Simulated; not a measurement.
## Run report: AlNi2, single-point calculation

The run: single-point calculation of AlNi2 (P-3m1, 6 atoms in the cell). Method and program: DFT r2SCAN, scalar-relativistic, plane waves, PAW, no spin polarisation.

The structure derives from a Materials Project entry. It belongs to a series of runs on one base structure; here: the same crystal in its conventional cell. Figures and captions count atoms from 1; the log counts them from 0 in places.

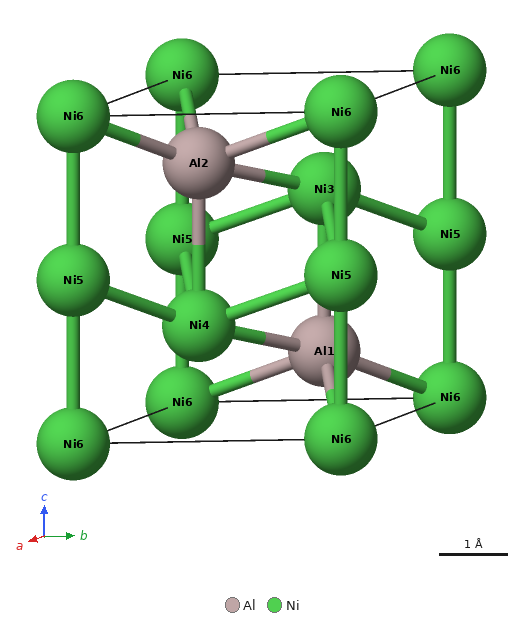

Figure 1. The input geometry (ball-and-stick view of the cell of the calculation, seen slightly off an axis; atoms are numbered from 1 in the order of the input). Near neighbours in the crystal (not all of them lie inside the picture): Al has 8 Ni at 2.38 to 2.48 Å; Ni has 5 Al at 2.38 to 2.48 Å and 3 Ni at 2.47 Å; Ni has 8 Ni at 2.45 to 2.47 Å; Ni has 6 Al at 2.48 Å and 2 Ni at 2.45 Å.

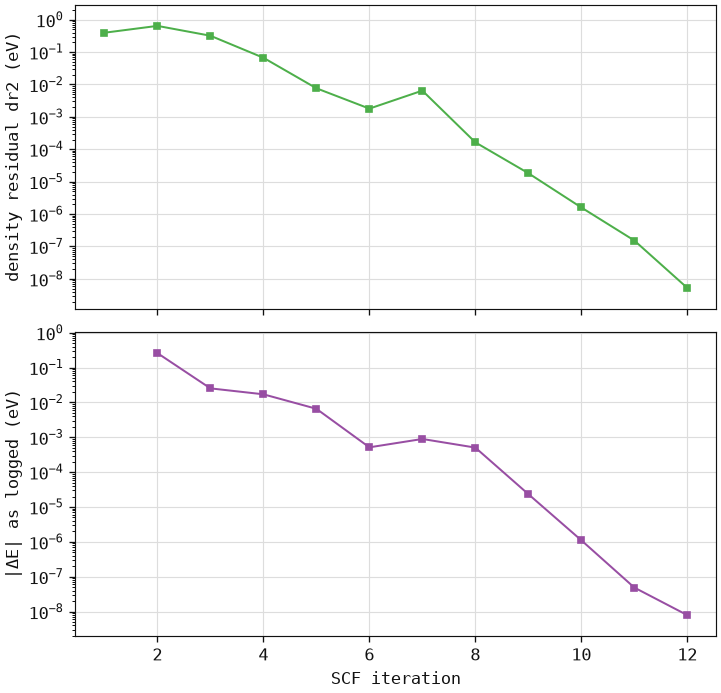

Figure 2. Convergence of the self-consistent field: density residual dr2 and size of the energy change against the SCF iteration. The residual comes down, with one marked jump up, by a factor of about 4, at step 7.

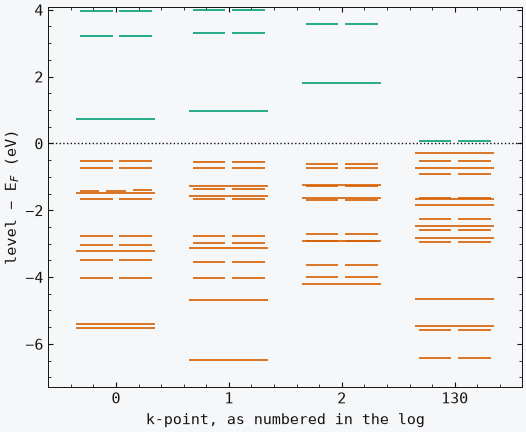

Figure 3. Kohn–Sham levels near the Fermi level (dotted) at the few k-points that the log prints; levels within 0.02 eV of each other stand side by side. The system is metallic on the full mesh.

The input that produced these results follows, with the program's output.

**Input file**
```yaml
crystal:
  lattice:
    - [3.9786660828, 0.0, 0.0]
    - [-1.9893330414, 3.4456259009, 0.0]
    - [0.0, 0.0, 4.9093310339]
  atoms:
    - { symbol: Al, position: [0.3333333333, 0.6666666667, 0.1899341817] }
    - { symbol: Al, position: [0.6666666667, 0.3333333333, 0.8100658183] }
    - { symbol: Ni, position: [0.3333333333, 0.6666666667, 0.6853320868] }
    - { symbol: Ni, position: [0.6666666667, 0.3333333333, 0.3146679132] }
    - { symbol: Ni, position: [0.0, 0.0, 0.5] }
    - { symbol: Ni, position: [0.0, 0.0, 0.0] }
basis:
  ecutwfc: 500
kpoints:
  mp_grid: { grid: [12, 12, 8] }
hamiltonian:
  xc: r2scan
scf:
  occupations: { method: gaussian, width: 0.1 }
output:
  forces: true
  stress: true
  eigenvalues: true
```

Launch command:
```bash
dft run input.yaml --threads 1 --pin off --max-ram 2560MiB --backend cpu --events-out ev --progress --plain --runs-dir out
```

**What the program printed**
```
Engine: dft, x86_64-unknown-linux-gnu
Pseudopotentials: kind: paw
Pseudopotential: Al, paw, valence charge 3, recommended cutoff 500 eV (meta_gga), Al.paw
Pseudopotential: Ni, paw, valence charge 18, recommended cutoff 500 eV (meta_gga), Ni.paw
Functional definition: r2SCAN
  parameter k0 = 0.174
  parameter k1 = 0.065
  parameter a1 = 4.9479
  exchange = r2scan_x(k0 = k0, k1 = k1, a1 = a1)
  correlation = r2scan_c
Crystal: 6 atoms, lattice volume = 67.302 Å³
Basis set: ecut = 500 eV, 1727 PW (Γ), exchange–correlation on 120×120×144 points (64 copies of the dense FFT grid, shifted against one another)
Bands: 47, of which v1, the nominal top of the filled ones, is band 39 counted from 1 (38 counted from 0)
Symmetry: 12 space group operations
Space group: P-3m1 (ITA 164), of the structure as read, at distance tolerance 4.1e-5 Å
k-points: 131 of 1152
Non-local potential: Al, projectors of the file, l = 0: 2, l = 1: 2, l = 2: 1
Non-local potential: Ni, projectors of the file, l = 0: 3, l = 1: 2, l = 2: 3, l = 3: 1
PAW form: soft (Blöchl's): semilocal exchange-correlation on the pseudo side does not see the compensation charge
PAW frozen core: Al, regenerated for the run's functional (the file was generated under x = pbe(κ = 0.804, μ = 0.2195149727645171), c = pbe(β = 0.06672455060314922))
PAW frozen core: Ni, regenerated for the run's functional (the file was generated under x = pbe(κ = 0.804, μ = 0.2195149727645171), c = pbe(β = 0.06672455060314922))
PAW one-centre angular grid: Al, 302 points (default); XC on 160 Gauss nodes
PAW one-centre angular grid: Ni, 590 points (default); XC on 160 Gauss nodes
Initial density: superposition of atomic densities (neutral atoms: chi_scale 0, normalization atom), corrected by the library's trained network
Initial wavefunctions: pseudopotential atomic-orbital guess
Functional: x = r2scan, c = r2scan; τ floored in thin density (d = 2e-4 eV/Å³)
SCF iter   1: F=—  HF=-24464.689180 eV  |F-HF|=—  |Δ(HF+E_count)|=         —  Δρ=2.73e-2  dr2=3.96e-1  dr2_τ=1.93e-1  ethr=1.77e-3  ⟨swp⟩=6.1  Hψ=23981  notcnv=0  defer=37
preconditioner: auto → Kerker (q_TF=auto, 2.796 Å⁻¹)  [metal: Δε(μ)=0.006 eV  Ē_g=7.359 eV  σ=0.100 eV  W_gap=0.03  n_scr=22 (ndim 8)  ℏωp=30.7 eV  f_vac=0.000  D(μ)=2.63/eV (n_scr^D=22)]
SCF iter   2: F=—  HF=-24464.948985 eV  |F-HF|=—  |Δ(HF+E_count)|=   2.60e-1  Δρ=3.60e-2  dr2=6.44e-1  dr2_τ=4.77e-3  ethr=5.08e-4  ⟨swp⟩=3.1  Hψ=12857  notcnv=0  defer=307
SCF iter   3: F=—  HF=-24464.923640 eV  |F-HF|=—  |Δ(HF+E_count)|=   2.53e-2  Δρ=2.41e-2  dr2=3.20e-1  dr2_τ=1.49e-3  ethr=5.08e-4  ⟨swp⟩=3.0  Hψ=9125  notcnv=0  defer=307
SCF iter   4: F=—  HF=-24464.906531 eV  |F-HF|=—  |Δ(HF+E_count)|=   1.71e-2  Δρ=1.07e-2  dr2=6.69e-2  dr2_τ=3.19e-4  ethr=4.10e-4  ⟨swp⟩=2.0  Hψ=7875  notcnv=0  defer=309
SCF iter   5: F=—  HF=-24464.899965 eV  |F-HF|=—  |Δ(HF+E_count)|=   6.57e-3  Δρ=3.82e-3  dr2=7.65e-3  dr2_τ=4.95e-5  ethr=8.58e-5  ⟨swp⟩=2.0  Hψ=6588  notcnv=0  defer=309
SCF iter   6: F=—  HF=-24464.899450 eV  |F-HF|=—  |Δ(HF+E_count)|=   5.15e-4  Δρ=2.22e-3  dr2=1.80e-3  dr2_τ=1.69e-5  ethr=9.81e-6  ⟨swp⟩=1.7  Hψ=6756  notcnv=0  defer=309
SCF iter   7: F=—  HF=-24464.900344 eV  |F-HF|=—  |Δ(HF+E_count)|=   8.94e-4  Δρ=3.54e-3  dr2=6.47e-3  dr2_τ=2.27e-5  ethr=2.31e-6  ⟨swp⟩=2.0  Hψ=10936  notcnv=0  defer=309  recentre
SCF iter   8: F=—  HF=-24464.899839 eV  |F-HF|=—  |Δ(HF+E_count)|=   5.06e-4  Δρ=6.05e-4  dr2=1.64e-4  dr2_τ=2.10e-6  ethr=2.31e-6  ⟨swp⟩=2.0  Hψ=8476  notcnv=0  defer=309
SCF iter   9: F=—  HF=-24464.899862 eV  |F-HF|=—  |Δ(HF+E_count)|=   2.34e-5  Δρ=1.84e-4  dr2=1.83e-5  dr2_τ=2.08e-7  ethr=2.10e-7  ⟨swp⟩=2.0  Hψ=9179  notcnv=0  defer=309
SCF iter  10: F=—  HF=-24464.899861 eV  |F-HF|=—  |Δ(HF+E_count)|=   1.11e-6  Δρ=5.24e-5  dr2=1.60e-6  dr2_τ=7.89e-9  ethr=2.35e-8  ⟨swp⟩=2.1  Hψ=9967  notcnv=0  defer=309
SCF iter  11: F=—  HF=-24464.899861 eV  |F-HF|=—  |Δ(HF+E_count)|=   4.89e-8  Δρ=1.63e-5  dr2=1.53e-7  dr2_τ=7.22e-10  ethr=2.05e-9  ⟨swp⟩=1.7  Hψ=6250  notcnv=0  defer=309
SCF iter  12: F=-24464.899861 eV  HF=-24464.899861 eV  |F-HF|=5.80e-9  |Δ(HF+E_count)|=   7.91e-9  Δρ=3.57e-6  dr2=5.26e-9  dr2_τ=9.78e-11  ethr=1.28e-10  ⟨swp⟩=10.4  Hψ=32354  notcnv=0
SCF 1 converged in 12 iterations: F = -24464.899861 eV  dr2 = 5.26e-9
  greatest PAW one-centre occupation: 1.001 electrons in one spin orbital (limit 2), on the Ni atom at site 3 (counted from 0), in its partial waves of l = 1
SCF converged after 12 iterations
Free energy (F): -24464.899861 eV
Harris-Foulkes:  -24464.899861 eV  (|F-HF|=5.80e-9)
Internal energy: -24464.886081 eV  (E = F + TS)
E sigma→0 (E₀):  -24464.892971 eV
Entropy (-TS):   -0.013780 eV (-2.297 meV/atom)
Fermi energy:    15.531155 eV
--- Per-component energies (eV) ---
  E_band       = -1345.957846
  E_kinetic    = 1191.481142
  E_local      = -16630.305622  (includes V_loc(G=0)·N_el)
  E_nonlocal   = 2589.727686
  E_hartree    = 7136.665032
  E_xc         = -392.722667
  E_vxc        = -537.533269  (∫ρ·V_xc dr)
  E_paw        = -7534.738325  (= ΣΔE_a)
  E_vpaw       = -2271.117439  (= ΣTr[D̂ρ^β])
  E_aug_tail   = 0.000926  (compensation charges beyond the density's cutoff)
  E_vtau       = 38.467039  (kinetic-family band-sum trace: ∫τ·v_τ [+ j·A + Jᵃ·Aᵃ] dr)
  E_ewald      = -10823.673762
  E_core_change = -1.320490  (= ΣΔE_core)
  E_smearing   = -0.013780  (= −TS)
  E_closure    = -0.000000  (closes the sum)
  Σ components = -24464.899861   (vs F -24464.899861, Δ=0.00e0)
--- Forces (eV/Å), atoms counted from 1 ---
  atom   1  Al     0.00000000     0.00000000     0.00050283
  atom   2  Al     0.00000000    -0.00000000    -0.00050283
  atom   3  Ni    -0.00000000    -0.00000000     0.00250431
  atom   4  Ni    -0.00000000     0.00000000    -0.00250431
  atom   5  Ni     0.00000000     0.00000000     0.00000000
  atom   6  Ni     0.00000000     0.00000000     0.00000000
  max |Σ_I F_I| component: 2.78e-17 eV/Å
--- Stress (GPa, compression-positive) ---
        0.000581      -0.000000       0.000000
        0.000000       0.000581      -0.000000
        0.000000      -0.000000       0.002879
  P = ⅓ Tr σ = 0.0013 GPa (0.013 kbar)
--- Band table (eV; the first three rows and the last of 131) ---
  k-point 0: bands = ["-91.3094", "-91.2202", "-91.2179", "-90.9375", "-50.2569", "-50.2569", "-50.2231", "-50.1915", "-50.1797", "-50.1439", "-50.1439", "-50.1435", "-50.1435", "-49.8646", "-49.8501", "-49.8501", "4.3697", "10.0066", "10.1266", "11.5055", "11.5055", "12.0518", "12.0518", "12.3037", "12.5039", "12.5039", "12.7639", "12.7639", "13.8691", "13.8691", "14.0387", "14.1152", "14.1152", "14.1257", "14.8041", "14.8041", "15.0017", "15.0017", "16.2519", "18.7429", "18.7429", "19.4914", "19.4914", "20.8496", "22.6595", "22.7262", "22.7262"]
  k-point 1: bands = ["-91.3094", "-91.2202", "-91.2179", "-90.9375", "-50.2568", "-50.2568", "-50.2214", "-50.1910", "-50.1798", "-50.1444", "-50.1444", "-50.1431", "-50.1431", "-49.8666", "-49.8501", "-49.8501", "4.4725", "9.0499", "10.8579", "11.5136", "11.5136", "11.9908", "11.9908", "12.3875", "12.5532", "12.5532", "12.7708", "12.7708", "13.8527", "13.8527", "13.9647", "14.1607", "14.1607", "14.2595", "14.7982", "14.7982", "14.9793", "14.9793", "16.4905", "18.8349", "18.8349", "19.5329", "19.5329", "20.8518", "22.3943", "22.3943", "22.4145"]
  k-point 2: bands = ["-91.3093", "-91.2203", "-91.2179", "-90.9375", "-50.2567", "-50.2567", "-50.2175", "-50.1897", "-50.1804", "-50.1449", "-50.1449", "-50.1426", "-50.1426", "-49.8716", "-49.8501", "-49.8501", "4.7757", "7.9881", "11.3310", "11.5318", "11.5318", "11.8880", "11.8880", "12.5958", "12.5958", "12.6174", "12.8155", "12.8155", "13.8450", "13.8450", "13.9103", "14.2508", "14.2508", "14.2924", "14.7843", "14.7843", "14.9183", "14.9183", "17.3267", "19.0932", "19.0932", "19.6548", "19.6548", "20.8640", "21.7498", "21.7498", "22.0831"]
  k-point 130: bands = ["-91.3091", "-91.2188", "-91.2188", "-90.9383", "-50.2585", "-50.2585", "-50.2105", "-50.1882", "-50.1882", "-50.1447", "-50.1447", "-50.1416", "-50.1403", "-49.8739", "-49.8505", "-49.8505", "9.0936", "9.0936", "9.9532", "9.9532", "10.0588", "10.8816", "12.5708", "12.5708", "12.7121", "12.9480", "12.9480", "13.0658", "13.2718", "13.2718", "13.6859", "13.8800", "13.9023", "13.9023", "14.6205", "14.6205", "14.8009", "15.0071", "15.0071", "15.2446", "15.6142", "15.6142", "23.9103", "24.1165", "24.1165", "24.2532", "24.2532"]
```

**Summary**

| quantity | value |
| --- | --- |
| outcome | converged |
| space group (tolerance 0.01 Å) | P-3m1 (164) |
| electrons treated | 78 |
| free energy | −24464.8999 eV |
| Fermi energy | 15.531 eV |
| gap on the k-point mesh | none (metallic) |
| pressure | 0.00 GPa |
| largest force (length of the vector) | 0.003 eV/Å |
| hardware | 1 thread of Intel Xeon @ 2.50GHz (Skylake/Cascade Lake), 189 GiB of memory available, shared host |
| wall time | 2 min |
| peak memory | 0.76 GiB |

The run has no spin polarisation, so a magnetic state may lie lower.
